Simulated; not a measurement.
Single-point calculation, with input and output: CH$_{5}$B$_{2}$FO

System: CH$_{5}$B$_{2}$FO.
Method: RKS BLYP-D4/def2-TZVPP.

The geometry comes from this level: PBE0-D4/def2-TZVP.

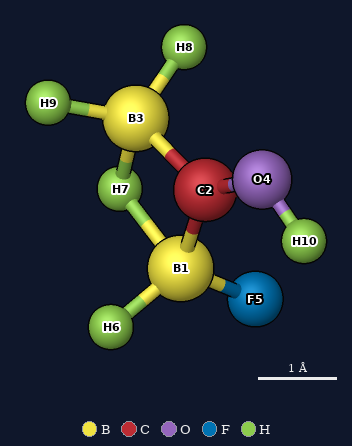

Fig. 1: The structure (ball-and-stick view, seen at a tilt; atoms are numbered from 1 in the order of the input). Bond lengths as drawn: B–C 1.52 to 1.56 Å, B–F 1.36 Å, B–H 1.20 to 1.44 Å, C–O 1.28 Å and H–O 0.97 Å.

## Results in brief

```csv
quantity,value
outcome,converged
total energy,−7236.0395 eV
mean-field energy,−7235.6757 eV
dispersion energy,−0.3637 eV
SCF solution under orbital rotations,stable
HOMO,−6.47 eV
LUMO,−3.41 eV
hardware,"2 threads of Arm Neoverse V2, 23 GiB of memory available, shared host"
wall time,2.4 s (CPU time 4.6 s)
peak memory,0.24 GiB
```

## Input file
```yaml
crystal:
  periodic: [false, false, false]
  atoms:
    - {symbol: B, position_ang: [-0.229145, 0.976843, -0.344119]}
    - {symbol: C, position_ang: [0.533853, -0.376176, -0.267063]}
    - {symbol: B, position_ang: [-0.554756, -0.719330, 0.743810]}
    - {symbol: O, position_ang: [1.603078, -0.942890, -0.681717]}
    - {symbol: F, position_ang: [0.319406, 2.124615, 0.143767]}
    - {symbol: H, position_ang: [-0.995422, 1.027843, -1.274850]}
    - {symbol: H, position_ang: [-1.144709, 0.477291, 0.654559]}
    - {symbol: H, position_ang: [-0.107045, -0.837924, 1.855657]}
    - {symbol: H, position_ang: [-1.464166, -1.433886, 0.419240]}
    - {symbol: H, position_ang: [2.122107, -0.347485, -1.246385]}
basis:
  gaussian: {orbitals: def2-TZVPP}
hamiltonian: {xc: {name: BLYP}, dispersion: d4}
output: {orbitals: {seedname: orbitals}}
```

Run as:
```bash
dft run in.yaml --threads 2 --pin off --events-out ev --progress --plain --max-ram 4352MiB
```

## What the program printed
```
Functional definition: BLYP
  name "BLYP"
  cite "Becke, Phys. Rev. A 38, 3098 (1988) doi:10.1103/PhysRevA.38.3098"
  cite "Lee, Yang & Parr, Phys. Rev. B 37, 785 (1988) doi:10.1103/PhysRevB.37.785"
  parameter beta = 0.0042
  parameter a = 0.04918
  parameter b = 0.132
  parameter c = 0.2533
  parameter d = 0.349
  exchange = b88_x(beta = beta)
  correlation = lyp_c(a = a, b = b, c = c, d = d)
1120 factors; their error is unknown
mean field evaluation 1: about -7227.6295 eV, gradient 5.9e1 eV
mean field evaluation 2: about -7220.1012 eV, gradient 8.3e1 eV
mean field evaluation 4: about -7235.5834 eV, gradient 6.7e0 eV
mean field evaluation 8: about -7235.6925 eV, gradient 2.3e-1 eV
mean field evaluation 16: about -7235.6753 eV, gradient 1.4e-4 eV
mean field -7235.67534646 eV, -265.9061644656 hartree, gradient 4.5e-5 eV, S^2 0.000000; 0 other end points of the search recorded, 0 dependent functions left out
reference -7235.67570246 eV, -265.9061775484 hartree; 19, 19 occupied and 206, 206 virtual orbitals, 1120 factors
Total energy: -7236.03945120 eV, -265.9195450681 hartree
```

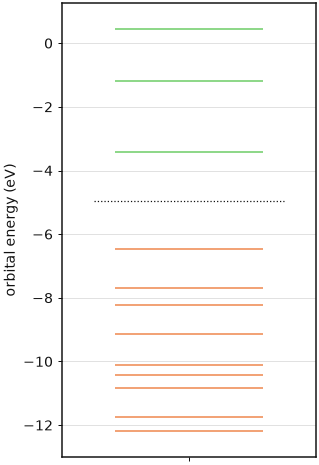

Fig. 2: Orbital energies near the frontier; the dotted line parts filled from empty levels, and levels within 0.02 eV of each other stand side by side. Highest filled −6.47 eV, lowest empty −3.41 eV, 3.06 eV apart.
